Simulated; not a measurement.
# Run report: AlSi₈Cl₃O₁₆, geometry relaxation (part 1 of 4)

- system: AlSi₈Cl₃O₁₆ (slab, 28 atoms in the cell)
- method: DFT PBE, scalar-relativistic, plane waves, PAW, PAW set soft_1, no spin polarisation

The structure derives from an entry of the Crystallography Open Database. The input holds or restrains some coordinates. It belongs to a series of runs on one base structure; here: start relaxed.

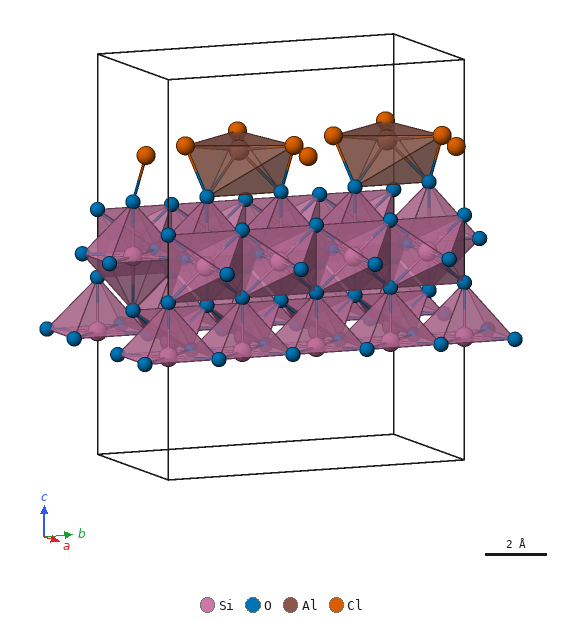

Fig. 1: The starting structure (polyhedral view of the 1 × 2 repeat of the cell, with the vacuum cut short, seen slightly off an axis; polyhedra are completed across the faces of the cell). An atom can appear more than once, as a periodic image.

## Summary

| quantity | value |
| --- | --- |
| outcome | converged under the restraints of the input |
| electrons treated | 152 |
| free energy | −17955.5175 eV |
| Fermi energy | 3.197 eV |
| final volume | 492.52 Å³ |
| largest force (length of the vector) at the end, held atoms and coordinates included | 5.628 eV/Å |
| hardware | 2 threads of Arm Neoverse V1, 24 GiB of memory available, shared host |
| wall time | 2.3 min (CPU time 4.4 min) |
| peak memory | 0.87 GiB |

## Remarks

The input asks for low accuracy. The k-point mesh may be coarse for a cell of this size, so the results may not be converged.

## The input
```yaml
accuracy: low
crystal:
  lattice:
    - [5.878037, 0.0, 0.0]
    - [0.0, 5.3204, 0.0]
    - [0.0, 0.0, 15.748866]
  atoms:
    - { symbol: Si, position: [0.0, 0.0, 0.0634966] }
    - { symbol: Si, position: [0.5, 0.25, 0.0634966] }
    - { symbol: O, position: [0.0, 0.0, 0.1784159] }
    - { symbol: O, position: [0.1921, 0.25, 0.0634966] }
    - { symbol: O, position: [0.5, 0.0, 0.1351952] }
    - { symbol: O, position: [0.8079, 0.25, 0.0634966] }
    - { symbol: Si, position: [0.5, 0.0, 0.2501144] }
    - { symbol: Si, position: [0.0, 0.25, 0.2501144] }
    - { symbol: O, position: [0.5, 0.0, 0.3650337] }
    - { symbol: O, position: [0.6921, 0.25, 0.2501144] }
    - { symbol: O, position: [0.0, 0.0, 0.321813] }
    - { symbol: O, position: [0.3079, 0.25, 0.2501144] }
    - { symbol: Si, position: [0.0, 0.5, 0.0634966] }
    - { symbol: Si, position: [0.5, 0.75, 0.0634966] }
    - { symbol: O, position: [0.0, 0.5, 0.1784159] }
    - { symbol: O, position: [0.1921, 0.75, 0.0634966] }
    - { symbol: O, position: [0.5, 0.5, 0.1351952] }
    - { symbol: O, position: [0.8079, 0.75, 0.0634966] }
    - { symbol: Si, position: [0.5, 0.5, 0.2501144] }
    - { symbol: Si, position: [0.0, 0.75, 0.2501144] }
    - { symbol: O, position: [0.5, 0.5, 0.3650337] }
    - { symbol: O, position: [0.6921, 0.75, 0.2501144] }
    - { symbol: O, position: [0.0, 0.5, 0.321813] }
    - { symbol: O, position: [0.3079, 0.75, 0.2501144] }
    - { symbol: Al, position: [0.3169549, 0.8038443, 0.4482143] }
    - { symbol: Cl, position: [0.3659985, 0.4185672, 0.46793] }
    - { symbol: Cl, position: [0.5944303, 1.0434061, 0.46793] }
    - { symbol: Cl, position: [-0.0095642, 0.9495595, 0.46793] }
basis:
  ecutwfc: 420.0
kpoints:
  mp_grid: { grid: [2, 2, 1] }
hamiltonian:
  xc: pbe
  pseudopotentials: { kind: paw, paw: { folder: soft_1 } }
scf:
  occupations: { method: fermi_dirac, width: 0.05 }
  lower_state_search: "off"
relax:
  f_tol: 0.08
  max_steps: 25
  adjacent_minimum: "off"
  constraints: [{ sites: [0, 1, 3, 5, 12, 13, 15, 17] }]
```

Launch command:
```bash
dft run input.yaml --threads 2 --pin off --max-ram 5120MiB --backend cpu --events-out ev --progress --plain --runs-dir out
```

## What the program printed
```
Engine: dft, aarch64-unknown-linux-gnu
Pseudopotentials: kind: paw
Pseudopotential: Si, paw, valence charge 4, recommended cutoff 420 eV (normal), [file]
Pseudopotential: O, paw, valence charge 6, recommended cutoff 420 eV (normal), [file]
Pseudopotential: Al, paw, valence charge 3, recommended cutoff 420 eV (normal), [file]
Pseudopotential: Cl, paw, valence charge 7, recommended cutoff 420 eV (normal), [file]
Functional definition: PBE
  parameter kappa = 0.804
  parameter beta = 0.06672455060314922
  exchange = pbe_x(kappa = kappa, mu = beta*pi^2/3)
  correlation = pbe_c(beta = beta)
Crystal: 28 atoms, lattice volume = 492.522 Å³
Basis set: ecut = 420 eV, 9671 PW (Γ), exchange–correlation on 80×72×216 points (8 copies of the dense FFT grid, shifted against one another)
Bands: 104, of which v1, the nominal top of the filled ones, is band 76 counted from 1 (75 counted from 0)
Symmetry: 1 space group operations
Space group: P1 (ITA 1), of the structure as read, at distance tolerance 7.9e-5 Å
k-points: 4
Non-local potential: Si, projectors of the file, l = 0: 2, l = 1: 2, l = 2: 1
Non-local potential: O, projectors of the file, l = 0: 2, l = 1: 2, l = 2: 1
Non-local potential: Al, projectors of the file, l = 0: 2, l = 1: 2, l = 2: 1
Non-local potential: Cl, projectors of the file, l = 0: 2, l = 1: 2, l = 2: 1
PAW form: soft (Blöchl's): semilocal exchange-correlation on the pseudo side does not see the compensation charge
PAW one-centre angular grid: Si, 110 points (default); XC on 64 Gauss nodes
PAW one-centre angular grid: O, 110 points (default); XC on 64 Gauss nodes
PAW one-centre angular grid: Al, 110 points (default); XC on 64 Gauss nodes
PAW one-centre angular grid: Cl, 110 points (default); XC on 64 Gauss nodes
Initial density: superposition of atomic densities (neutral atoms: chi_scale 0, normalization atom)
Initial wavefunctions: pseudopotential atomic-orbital guess
Functional: x = pbe(κ = 0.804, μ = 0.2195149727645171), c = pbe(β = 0.06672455060314922)
SCF iter   1: F=—  HF=-17970.324219 eV  |F-HF|=—  |Δ(HF+E_count)|=         —  Δρ=1.30e-1  dr2=8.69e1  ethr=3.10e-3  ⟨swp⟩=8.0  Hψ=2238  notcnv=0  defer=41
preconditioner: auto → LDOS  [metal: Δε(μ)=0.066 eV  Ē_g=17.294 eV  σ=0.050 eV  W_gap=0.31  n_scr=80 (ndim 8)  ℏωp=20.6 eV  f_vac=0.389  D(μ)=6.65/eV (n_scr^D=26)  β→1.0]
SCF iter   2: F=—  HF=-18026.588627 eV  |F-HF|=—  |Δ(HF+E_count)|=    5.63e1  Δρ=2.60e-1  dr2=7.60e2  ethr=3.10e-3  ⟨swp⟩=8.8  Hψ=1491  notcnv=0  defer=79  recentre
SCF iter   3: F=—  HF=-17954.222454 eV  |F-HF|=—  |Δ(HF+E_count)|=    7.24e1  Δρ=6.03e-2  dr2=4.98e1  ethr=3.10e-3  ⟨swp⟩=5.8  Hψ=1344  notcnv=0  defer=78
SCF iter   4: F=—  HF=-17951.792937 eV  |F-HF|=—  |Δ(HF+E_count)|=    2.43e0  Δρ=3.88e-2  dr2=1.96e1  ethr=3.10e-3  ⟨swp⟩=2.5  Hψ=765  notcnv=0  defer=90
SCF iter   5: F=—  HF=-17948.892810 eV  |F-HF|=—  |Δ(HF+E_count)|=    2.90e0  Δρ=2.36e-2  dr2=1.02e1  ethr=3.10e-3  ⟨swp⟩=4.2  Hψ=766  notcnv=0  defer=73
SCF iter   6: F=—  HF=-17947.131211 eV  |F-HF|=—  |Δ(HF+E_count)|=    1.76e0  Δρ=1.77e-2  dr2=5.76e0  ethr=3.10e-3  ⟨swp⟩=4.5  Hψ=867  notcnv=0  defer=69
SCF iter   7: F=—  HF=-17947.646826 eV  |F-HF|=—  |Δ(HF+E_count)|=   5.16e-1  Δρ=6.02e-2  dr2=3.70e1  ethr=3.10e-3  ⟨swp⟩=3.5  Hψ=598  notcnv=0  defer=70  recentre
SCF iter   8: F=—  HF=-17946.819249 eV  |F-HF|=—  |Δ(HF+E_count)|=   8.28e-1  Δρ=1.37e-2  dr2=2.10e0  ethr=3.10e-3  ⟨swp⟩=3.0  Hψ=604  notcnv=0  defer=64
SCF iter   9: F=—  HF=-17946.563368 eV  |F-HF|=—  |Δ(HF+E_count)|=   2.56e-1  Δρ=7.30e-3  dr2=5.74e-1  ethr=1.38e-3  ⟨swp⟩=2.5  Hψ=521  notcnv=0  defer=66
SCF iter  10: F=—  HF=-17946.523286 eV  |F-HF|=—  |Δ(HF+E_count)|=   4.01e-2  Δρ=6.51e-3  dr2=6.64e-1  ethr=3.78e-4  ⟨swp⟩=3.5  Hψ=433  notcnv=0  defer=66
SCF iter  11: F=—  HF=-17946.470203 eV  |F-HF|=—  |Δ(HF+E_count)|=   5.31e-2  Δρ=2.16e-3  dr2=4.92e-2  ethr=3.78e-4  ⟨swp⟩=3.8  Hψ=445  notcnv=0  defer=66
SCF iter  12: F=—  HF=-17946.465320 eV  |F-HF|=—  |Δ(HF+E_count)|=   4.88e-3  Δρ=8.60e-4  dr2=4.71e-3  ethr=3.24e-5  ⟨swp⟩=2.0  Hψ=731  notcnv=0  defer=67
SCF iter  13: F=—  HF=-17946.464741 eV  |F-HF|=—  |Δ(HF+E_count)|=   5.79e-4  Δρ=4.08e-4  dr2=1.07e-3  ethr=3.10e-6  ⟨swp⟩=2.0  Hψ=636  notcnv=0  defer=67
SCF iter  14: F=—  HF=-17946.464670 eV  |F-HF|=—  |Δ(HF+E_count)|=   7.09e-5  Δρ=2.95e-4  dr2=6.02e-4  ethr=7.06e-7  ⟨swp⟩=2.8  Hψ=635  notcnv=0  defer=67
SCF iter  15: F=—  HF=-17946.464579 eV  |F-HF|=—  |Δ(HF+E_count)|=   9.12e-5  Δρ=1.88e-4  dr2=2.15e-4  ethr=3.96e-7  ⟨swp⟩=2.0  Hψ=531  notcnv=0  defer=67
SCF iter  16: F=—  HF=-17946.464549 eV  |F-HF|=—  |Δ(HF+E_count)|=   2.96e-5  Δρ=1.07e-4  dr2=5.97e-5  ethr=6.58e-8  ⟨swp⟩=3.8  Hψ=1574  notcnv=0
SCF iter  17: F=-17946.464528 eV  HF=-17946.464540 eV  |F-HF|=1.20e-5  |Δ(HF+E_count)|=   8.96e-6  Δρ=5.79e-5  dr2=1.51e-5  ethr=3.93e-8  ⟨swp⟩=4.0  Hψ=1235  notcnv=0
SCF 1 converged in 17 iterations: F = -17946.464528 eV  dr2 = 1.51e-5
  greatest PAW one-centre occupation: 0.919 electrons in one spin orbital (limit 2), on the Cl atom at site 26 (counted from 0), in its partial waves of l = 0
relax step   1: F+E_penalty+E_count = -17946.46452817 eV  Δ(F+E_penalty+E_count) = +0.000e0 eV  max|allowed force component| = 5.087e0 eV/Å  Δτ_max = 0.0000 Å  (17 SCF iters, dr2 threshold 1.00e-4 eV, accepted)
Initial density: handed on by an earlier stage of this run
Initial wavefunctions: those handed on with the density
iter 1 solved again at ethr=2.40e-4 eV; its pass at ethr=3.10e-3 eV (dr2=3.65e-1 eV) is discarded
SCF iter   1: F=—  HF=-17948.528142 eV  |F-HF|=—  |Δ(HF+E_count)|=         —  Δρ=8.58e-3  dr2=3.74e-1  ethr=2.40e-4  ⟨swp⟩=2.0  Hψ=1591  notcnv=0  defer=71
preconditioner: auto → LDOS  [insulator: Δε(μ)=0.121 eV  Ē_g=15.042 eV  σ=0.050 eV  W_gap=0.54  n_scr=80 (ndim 8)  ℏωp=20.6 eV  f_vac=0.401  D(μ)=7.81/eV (n_scr^D=48)  ε∞_Penn≈2.9  β→1.0]
SCF iter   2: F=—  HF=-17948.473419 eV  |F-HF|=—  |Δ(HF+E_count)|=   5.47e-2  Δρ=4.53e-3  dr2=1.24e-1  ethr=2.40e-4  ⟨swp⟩=3.0  Hψ=663  notcnv=0  defer=71
SCF iter   3: F=—  HF=-17948.452600 eV  |F-HF|=—  |Δ(HF+E_count)|=   2.08e-2  Δρ=2.30e-3  dr2=4.03e-2  ethr=8.18e-5  ⟨swp⟩=2.2  Hψ=738  notcnv=0  defer=71
SCF iter   4: F=—  HF=-17948.447386 eV  |F-HF|=—  |Δ(HF+E_count)|=   5.21e-3  Δρ=1.61e-3  dr2=2.03e-2  ethr=2.65e-5  ⟨swp⟩=2.0  Hψ=508  notcnv=0  defer=71
SCF iter   5: F=—  HF=-17948.445717 eV  |F-HF|=—  |Δ(HF+E_count)|=   1.67e-3  Δρ=1.18e-3  dr2=9.56e-3  ethr=1.34e-5  ⟨swp⟩=2.0  Hψ=399  notcnv=0  defer=71
[...]
relax step   2: F+E_penalty+E_count = -17948.44461478 eV  Δ(F+E_penalty+E_count) = -1.980e0 eV  max|allowed force component| = 3.801e0 eV/Å  Δτ_max = 0.1973 Å  (9 SCF iters, dr2 threshold 1.00e-4 eV, accepted)
preconditioner: auto → LDOS  [metal: Δε(μ)=0.066 eV  Ē_g=15.129 eV  σ=0.050 eV  W_gap=0.32  n_scr=80 (ndim 8)  ℏωp=20.6 eV  f_vac=0.399  D(μ)=7.32/eV (n_scr^D=36)  β→1.0]
  greatest PAW one-centre occupation: 0.921 electrons in one spin orbital (limit 2), on the Cl atom at site 26 (counted from 0), in its partial waves of l = 0
relax step   3: F+E_penalty+E_count = -17950.32278696 eV  Δ(F+E_penalty+E_count) = -1.878e0 eV  max|allowed force component| = 1.890e0 eV/Å  Δτ_max = 0.1919 Å  (11 SCF iters, dr2 threshold 1.00e-4 eV, accepted)
preconditioner: auto → LDOS  [metal: Δε(μ)=0.019 eV  Ē_g=15.210 eV  σ=0.050 eV  W_gap=0.10  n_scr=80 (ndim 8)  ℏωp=20.6 eV  f_vac=0.396  D(μ)=10.37/eV (n_scr^D=60)  β→1.0]
  greatest PAW one-centre occupation: 0.922 electrons in one spin orbital (limit 2), on the Cl atom at site 26 (counted from 0), in its partial waves of l = 0
relax step   4: F+E_penalty+E_count = -17951.49382600 eV  Δ(F+E_penalty+E_count) = -1.171e0 eV  max|allowed force component| = 1.482e0 eV/Å  Δτ_max = 0.1966 Å  (12 SCF iters, dr2 threshold 1.00e-4 eV, accepted)
preconditioner: auto → LDOS  [insulator: Δε(μ)=0.263 eV  Ē_g=15.229 eV  σ=0.050 eV  W_gap=0.86  n_scr=80 (ndim 8)  ℏωp=20.6 eV  f_vac=0.393  D(μ)=1.76/eV (n_scr^D=4)  ε∞_Penn≈2.8  β→1.0]
  greatest PAW one-centre occupation: 0.924 electrons in one spin orbital (limit 2), on the Cl atom at site 26 (counted from 0), in its partial waves of l = 0
relax step   5: F+E_penalty+E_count = -17952.65187009 eV  Δ(F+E_penalty+E_count) = -1.158e0 eV  max|allowed force component| = 1.519e0 eV/Å  Δτ_max = 0.1953 Å  (12 SCF iters, dr2 threshold 1.00e-4 eV, accepted)
preconditioner: auto → LDOS  [insulator: Δε(μ)=0.142 eV  Ē_g=15.205 eV  σ=0.050 eV  W_gap=0.61  n_scr=80 (ndim 8)  ℏωp=20.6 eV  f_vac=0.388  D(μ)=3.94/eV (n_scr^D=14)  ε∞_Penn≈2.8  β→1.0]
relax step   6: F+E_penalty+E_count = -17953.47117868 eV  Δ(F+E_penalty+E_count) = -8.193e-1 eV  max|allowed force component| = 1.157e0 eV/Å  Δτ_max = 0.2000 Å  (11 SCF iters, dr2 threshold 1.00e-4 eV, accepted)
preconditioner: auto → LDOS  [metal: Δε(μ)=0.075 eV  Ē_g=15.188 eV  σ=0.050 eV  W_gap=0.34  n_scr=80 (ndim 8)  ℏωp=20.6 eV  f_vac=0.384  D(μ)=6.54/eV (n_scr^D=26)  β→1.0]
  greatest PAW one-centre occupation: 0.923 electrons in one spin orbital (limit 2), on the Cl atom at site 26 (counted from 0), in its partial waves of l = 0
relax step   7: F+E_penalty+E_count = -17953.94965623 eV  Δ(F+E_penalty+E_count) = -4.785e-1 eV  max|allowed force component| = 7.515e-1 eV/Å  Δτ_max = 0.1949 Å  (11 SCF iters, dr2 threshold 1.00e-4 eV, accepted)
preconditioner: auto → LDOS  [metal: Δε(μ)=0.083 eV  Ē_g=15.155 eV  σ=0.050 eV  W_gap=0.39  n_scr=80 (ndim 8)  ℏωp=20.6 eV  f_vac=0.380  D(μ)=7.99/eV (n_scr^D=48)  β→1.0]
relax step   8: F+E_penalty+E_count = -17954.25213566 eV  Δ(F+E_penalty+E_count) = -3.025e-1 eV  max|allowed force component| = 5.856e-1 eV/Å  Δτ_max = 0.1952 Å  (10 SCF iters, dr2 threshold 1.00e-4 eV, accepted)
preconditioner: auto → LDOS  [insulator: Δε(μ)=0.183 eV  Ē_g=15.109 eV  σ=0.050 eV  W_gap=0.51  n_scr=80 (ndim 8)  ℏωp=20.6 eV  f_vac=0.378  D(μ)=7.09/eV (n_scr^D=36)  ε∞_Penn≈2.9  β→1.0]
relax step   9: F+E_penalty+E_count = -17954.48967761 eV  Δ(F+E_penalty+E_count) = -2.375e-1 eV  max|allowed force component| = 5.406e-1 eV/Å  Δτ_max = 0.1954 Å  (9 SCF iters, dr2 threshold 1.00e-4 eV, accepted)
preconditioner: auto → LDOS  [insulator: Δε(μ)=0.112 eV  Ē_g=15.130 eV  σ=0.050 eV  W_gap=0.50  n_scr=80 (ndim 8)  ℏωp=20.6 eV  f_vac=0.377  D(μ)=4.78/eV (n_scr^D=18)  ε∞_Penn≈2.9  β→1.0]
relax step  10: F+E_penalty+E_count = -17954.67538459 eV  Δ(F+E_penalty+E_count) = -1.857e-1 eV  max|allowed force component| = 4.502e-1 eV/Å  Δτ_max = 0.2000 Å  (7 SCF iters, dr2 threshold 1.00e-4 eV, accepted)
preconditioner: auto → LDOS  [insulator: Δε(μ)=0.139 eV  Ē_g=15.124 eV  σ=0.050 eV  W_gap=0.60  n_scr=80 (ndim 8)  ℏωp=20.6 eV  f_vac=0.376  D(μ)=3.71/eV (n_scr^D=10)  ε∞_Penn≈2.9  β→1.0]
relax step  11: F+E_penalty+E_count = -17954.84381350 eV  Δ(F+E_penalty+E_count) = -1.684e-1 eV  max|allowed force component| = 3.691e-1 eV/Å  Δτ_max = 0.1953 Å  (6 SCF iters, dr2 threshold 1.00e-4 eV, accepted)
preconditioner: auto → LDOS  [insulator: Δε(μ)=0.118 eV  Ē_g=15.141 eV  σ=0.050 eV  W_gap=0.53  n_scr=80 (ndim 8)  ℏωp=20.6 eV  f_vac=0.376  D(μ)=3.68/eV (n_scr^D=10)  ε∞_Penn≈2.9  β→1.0]
  greatest PAW one-centre occupation: 0.920 electrons in one spin orbital (limit 2), on the Cl atom at site 26 (counted from 0), in its partial waves of l = 0
relax step  12: F+E_penalty+E_count = -17955.00545670 eV  Δ(F+E_penalty+E_count) = -1.616e-1 eV  max|allowed force component| = 4.880e-1 eV/Å  Δτ_max = 0.1956 Å  (8 SCF iters, dr2 threshold 9.16e-5 eV, accepted)
preconditioner: auto → LDOS  [metal: Δε(μ)=0.104 eV  Ē_g=15.171 eV  σ=0.050 eV  W_gap=0.48  n_scr=80 (ndim 8)  ℏωp=20.6 eV  f_vac=0.376  D(μ)=3.94/eV (n_scr^D=14)  β→1.0]
  greatest PAW one-centre occupation: 0.918 electrons in one spin orbital (limit 2), on the Cl atom at site 26 (counted from 0), in its partial waves of l = 0
relax step  13: F+E_penalty+E_count = -17955.19720860 eV  Δ(F+E_penalty+E_count) = -1.918e-1 eV  max|allowed force component| = 4.841e-1 eV/Å  Δτ_max = 0.1964 Å  (12 SCF iters, dr2 threshold 1.00e-4 eV, accepted)
preconditioner: auto → LDOS  [metal: Δε(μ)=0.101 eV  Ē_g=15.202 eV  σ=0.050 eV  W_gap=0.47  n_scr=80 (ndim 8)  ℏωp=20.6 eV  f_vac=0.376  D(μ)=3.99/eV (n_scr^D=14)  β→1.0]
  greatest PAW one-centre occupation: 0.916 electrons in one spin orbital (limit 2), on the Cl atom at site 27 (counted from 0), in its partial waves of l = 0
relax step  14: F+E_penalty+E_count = -17955.37402199 eV  Δ(F+E_penalty+E_count) = -1.768e-1 eV  max|allowed force component| = 5.353e-1 eV/Å  Δτ_max = 0.1976 Å  (10 SCF iters, dr2 threshold 1.00e-4 eV, accepted)
preconditioner: auto → LDOS  [insulator: Δε(μ)=0.124 eV  Ē_g=15.265 eV  σ=0.050 eV  W_gap=0.55  n_scr=80 (ndim 8)  ℏωp=20.6 eV  f_vac=0.377  D(μ)=3.74/eV (n_scr^D=10)  ε∞_Penn≈2.8  β→1.0]
relax step  15: F+E_penalty+E_count = -17955.46183957 eV  Δ(F+E_penalty+E_count) = -8.782e-2 eV  max|allowed force component| = 3.494e-1 eV/Å  Δτ_max = 0.2000 Å  (7 SCF iters, dr2 threshold 1.00e-4 eV, accepted)
preconditioner: auto → LDOS  [insulator: Δε(μ)=0.121 eV  Ē_g=15.267 eV  σ=0.050 eV  W_gap=0.54  n_scr=80 (ndim 8)  ℏωp=20.6 eV  f_vac=0.376  D(μ)=3.67/eV (n_scr^D=10)  ε∞_Penn≈2.8  β→1.0]
```
